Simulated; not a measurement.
# C2H7Ge radical: reading failed and doubtful runs

Aim: try 3 inputs for C2H7Ge radical as typed, read how each ends, and find what has to change.

Computed with an electronic-structure code, Gaussian basis. Level: the settings change from run to run.

## 1. The molecule

An earlier PBE0-D4 in a triple-zeta def2 set relaxation fixed the geometry.

SMILES `[CH2][GeH2][CH3]`, 10 atoms, charge 0, spin multiplicity 2.

Atoms are counted from 1 here; the program's logs count them from 0.

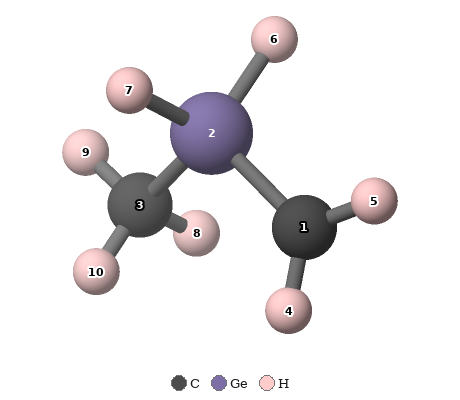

The geometry (carbon dark grey, germanium purple, hydrogen pink); atoms are numbered from 1 in the order of the file.

## 2. Try 1

Contents of in.yaml:

```yaml
crystal:
  periodic: [false, false, false]
  atoms:
    - {symbol: C, position_ang: [-1.185752, 0.357275, -1.272317]}
    - {symbol: Ge, position_ang: [0.124264, 0.722263, 0.087143]}
    - {symbol: C, position_ang: [0.771988, -0.945645, 0.870588]}
    - {symbol: H, position_ang: [-1.158819, -0.552135, -1.863931]}
    - {symbol: H, position_ang: [-1.974606, 1.057528, -1.524192]}
    - {symbol: H, position_ang: [-0.505406, 1.624316, 1.167969]}
    - {symbol: H, position_ang: [1.317987, 1.493406, -0.523767]}
    - {symbol: H, position_ang: [-0.049744, -1.486235, 1.341865]}
    - {symbol: H, position_ang: [1.535065, -0.742979, 1.623102]}
    - {symbol: H, position_ang: [1.208123, -1.578994, 0.096441]}
basis:
  gaussian: {orbitals: "6-31G*"}
magnetization: {spin_polarized: true, initial_magnetization: 1}
hamiltonian: {xc: {name: PBE1PBE}}
scf: {lower_state_search: off}
```

Command:

```bash
dft run in.yaml --threads 4 --pin off --events-out ev --progress --plain --max-ram 10444MiB
```

Output:

```text
Error: YAML parse error: error: line 17 column 19: hamiltonian.xc: no functional is named "PBE1PBE"; the names, which are not case-sensitive, are SVWN5, SPW92, PBE, PBE0, PBEsol, revPBE, revPBE0, RPBE, rPW86-PBE, HSE06, wPBEh, LC-wPBE, HISS, HF, BLYP, B3LYP, B3LYP5, BHLYP, CAM-B3LYP, r2SCAN, r2SCANh, r2SCAN0, r2SCAN50, B97, wB97, wB97X, wB97X-V, B97M-V, wB97M-V, B2PLYP, B2GP-PLYP, PBE0-DH, PBE-QIDH
  --> <input>:17:19
   |
15 |   gaussian: {orbitals: "6-31G*"}
16 | magnetization: {spin_polarized: true, initial_magnetization: 1}
17 | hamiltonian: {xc: {name: PBE1PBE}}
   |                   ^ hamiltonian.xc: no functional is named "PBE1PBE"; the names, which are not case-sensitive, are SVWN5, SPW92, PBE, PBE0, PBEsol, revPBE, revPBE0, RPBE, rPW86-PBE, HSE06, wPBEh, LC-wPBE, HISS, HF, BLYP, B3LYP, B3LYP5, BHLYP, CAM-B3LYP, r2SCAN, r2SCANh, r2SCAN0, r2SCAN50, B97, wB97, wB97X, wB97X-V, B97M-V, wB97M-V, B2PLYP, B2GP-PLYP, PBE0-DH, PBE-QIDH
18 | scf: {lower_state_search: off}
   |
```

It took 0.05 s on 4 threads of Arm Neoverse V1, shared host.

Diagnosis: Refused before any calculation. The method's name isn't one that the program takes here. Fix: name a functional that the program knows.

## 3. Try 2

Contents of in.yaml:

```yaml
crystal:
  periodic: [false, false, false]
  atoms:
    - {symbol: C, position_ang: [-1.185752, 0.357275, -1.272317]}
    - {symbol: Ge, position_ang: [0.124264, 0.722263, 0.087143]}
    - {symbol: C, position_ang: [0.771988, -0.945645, 0.870588]}
    - {symbol: H, position_ang: [-1.158819, -0.552135, -1.863931]}
    - {symbol: H, position_ang: [-1.974606, 1.057528, -1.524192]}
    - {symbol: H, position_ang: [-0.505406, 1.624316, 1.167969]}
    - {symbol: H, position_ang: [1.317987, 1.493406, -0.523767]}
    - {symbol: H, position_ang: [-0.049744, -1.486235, 1.341865]}
    - {symbol: H, position_ang: [1.535065, -0.742979, 1.623102]}
    - {symbol: H, position_ang: [-1.185752, 0.407275, -1.222317]}
basis:
  gaussian: {orbitals: def2-TZVPD}
magnetization: {spin_polarized: true, initial_magnetization: 1}
hamiltonian: {xc: {name: HF}}
correlation: {method: mp2}
```

The command is unchanged.

Output:

```text
Functional definition: HF
  name "HF"
  cite "Fock, Z. Phys. 61, 126 (1930) doi:10.1007/BF01340294"
  parent pbe
  exchange = exact_x
  correlation = 0
1335 factors; integrals over basis functions are off by at most 9.6e-4 eV
mean field evaluation 1: about -57764.7432 eV, gradient 6.0e1 eV
mean field evaluation 2: about -57764.7739 eV, gradient 6.0e1 eV
mean field evaluation 4: about -57777.8129 eV, gradient 4.7e0 eV
mean field evaluation 8: about -57777.9803 eV, gradient 2.7e-1 eV
mean field evaluation 16: about -57777.9826 eV, gradient 1.2e-6 eV
mean field -57777.98255671 eV, -2123.3016956360 hartree, gradient 1.2e-6 eV, S^2 0.760938; 1 other end points of the search recorded, 0 dependent functions left out
11 core orbitals not correlated: weight in the atoms' cores, before any rotation towards them, 0.993 or more for the frozen orbitals, at most 0.001 for the correlated occupied ones
reference -57777.98255671 eV, -2123.3016956360 hartree; 15, 14 occupied and 165, 166 virtual orbitals, 1335 factors
second order -16.71074849 eV of doubles, -0.00000000 eV of singles
Total energy: -57794.69330520 eV, -2123.9158043161 hartree
```

Run time: 4.8 s. Hardware: 4 threads of Arm Neoverse V1, shared host; peak memory 0.62 GiB.

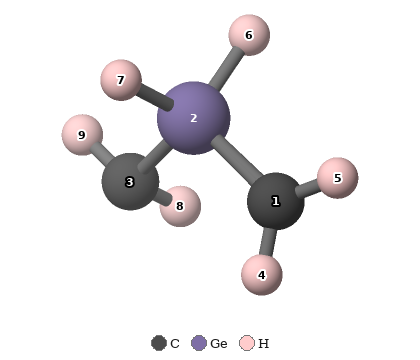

The geometry of this input.

**Diagnosis.** It ended without an error, which proves nothing about the input. One atom was put on top of another. The shortest distance is 0.07 Å (C1–H10), against 1.08 Å in the relaxed molecule. Its energy is no property of the relaxed molecule. To mend it, restore the atom's position.

## 4. Try 3

Contents of in.yaml:

```yaml
crystal:
  periodic: [false, false, false]
  atoms:
    - {symbol: C, position_ang: [-2.608654, 0.786004, -2.799098]}
    - {symbol: Ge, position_ang: [0.273382, 1.588980, 0.191714]}
    - {symbol: C, position_ang: [1.698374, -2.080418, 1.915294]}
    - {symbol: H, position_ang: [-2.549401, -1.214696, -4.100649]}
    - {symbol: H, position_ang: [-4.344134, 2.326561, -3.353221]}
    - {symbol: H, position_ang: [-1.111894, 3.573495, 2.569531]}
    - {symbol: H, position_ang: [2.899571, 3.285494, -1.152287]}
    - {symbol: H, position_ang: [-0.109436, -3.269718, 2.952102]}
    - {symbol: H, position_ang: [3.377143, -1.634554, 3.570825]}
    - {symbol: H, position_ang: [2.657870, -3.473787, 0.212170]}
basis:
  gaussian: {orbitals: "6-31G*", point_charges: [{charge: -1.00, position_ang: [5.585, 0.560, 0.932]}]}
total_charge: -1
hamiltonian: {xc: {name: B3LYP5}}
scf: {lower_state_search: full}
output: {forces: true}
```

Launched as before.

Output, cut to the lines that bear on the results:

```text
Functional definition: B3LYP5
  name "B3LYP5"
  cite "Stephens, Devlin, Chabalowski & Frisch, J. Phys. Chem. 98, 11623 (1994) doi:10.1021/j100096a001"
  cite "Becke, Phys. Rev. A 38, 3098 (1988) doi:10.1103/PhysRevA.38.3098"
  cite "Lee, Yang & Parr, Phys. Rev. B 37, 785 (1988) doi:10.1103/PhysRevB.37.785"
  cite "Vosko, Wilk & Nusair, Can. J. Phys. 58, 1200 (1980) doi:10.1139/p80-159"
[...]
831 factors; integrals over basis functions are off by at most 4.4e-4 eV
[...]
mean field -58659.06921800 eV, -2155.6810332162 hartree, gradient 1.8e-5 eV, S^2 0.000000; 10 other end points of the search recorded, 0 dependent functions left out
[...]
reference -58659.06969180 eV, -2155.6810506283 hartree; 26, 26 occupied and 53, 53 virtual orbitals, 831 factors
Total energy: -58659.06969180 eV, -2155.6810506283 hartree
Atom 0 at    -2.608654     0.786004    -2.799098 Å, force    -1.278023    -0.412918    -1.269301 eV/Å
Atom 1 at     0.273382     1.588980     0.191714 Å, force     0.576185     1.071054     0.316262 eV/Å
Atom 2 at     1.698374    -2.080418     1.915294 Å, force     0.659487    -1.309037     0.657680 eV/Å
Atom 3 at    -2.549401    -1.214696    -4.100649 Å, force    -0.203471     1.927933     1.046599 eV/Å
Atom 4 at    -4.344134     2.326561    -3.353221 Å, force     1.520785    -1.499067     0.319446 eV/Å
Atom 5 at    -1.111894     3.573495     2.569531 Å, force     0.475287    -0.662951    -0.854205 eV/Å
Atom 6 at     2.899571     3.285494    -1.152287 Å, force    -1.068684    -0.513570     0.458351 eV/Å
Atom 7 at    -0.109436    -3.269718     2.952102 Å, force     1.469731     0.844469    -0.785416 eV/Å
Atom 8 at     3.377143    -1.634554     3.570825 Å, force    -1.495718    -0.539154    -1.386767 eV/Å
Atom 9 at     2.657870    -3.473787     0.212170 Å, force    -0.834335     1.036876     1.495331 eV/Å
Dipole moment:     0.644872     0.796715    -0.167621 e Å
```

Wall time 4.1 s (4 threads of Arm Neoverse V1, shared host).

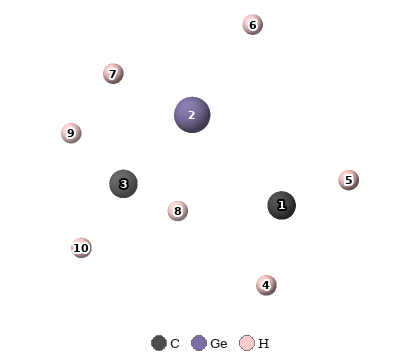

The geometry of this input.

**Diagnosis.** The run converged, but a converged run isn't a right one. The geometry is stretched to more than twice its size. The shortest distance is 2.39 Å (C1–H5), against 1.08 Å in the relaxed molecule. It also asks for charge -1 and multiplicity 1, another species or state than the molecule above. Its energy is no property of the relaxed molecule. To mend it, use the relaxed coordinates, and remove the point charge, and set charge and spin to those of the species named.

## 5. How the tries ended

```csv
try,level,ended,cause,time
1,PBE1PBE/6-31G*,refused,the method's name isn't one that the program takes here,0.05 s
2,MP2/def2-TZVPD,converged,one atom was put on top of another,4.8 s
3,B3LYP5/6-31G*,converged,the geometry is stretched to more than twice its size,4.1 s
```

**Reading.** 1 refused, 2 converged. A refusal costs next to no computing time. The dangerous case is the input that converges on a wrong geometry, charge, spin, basis or grid: often only a look at the input shows it.
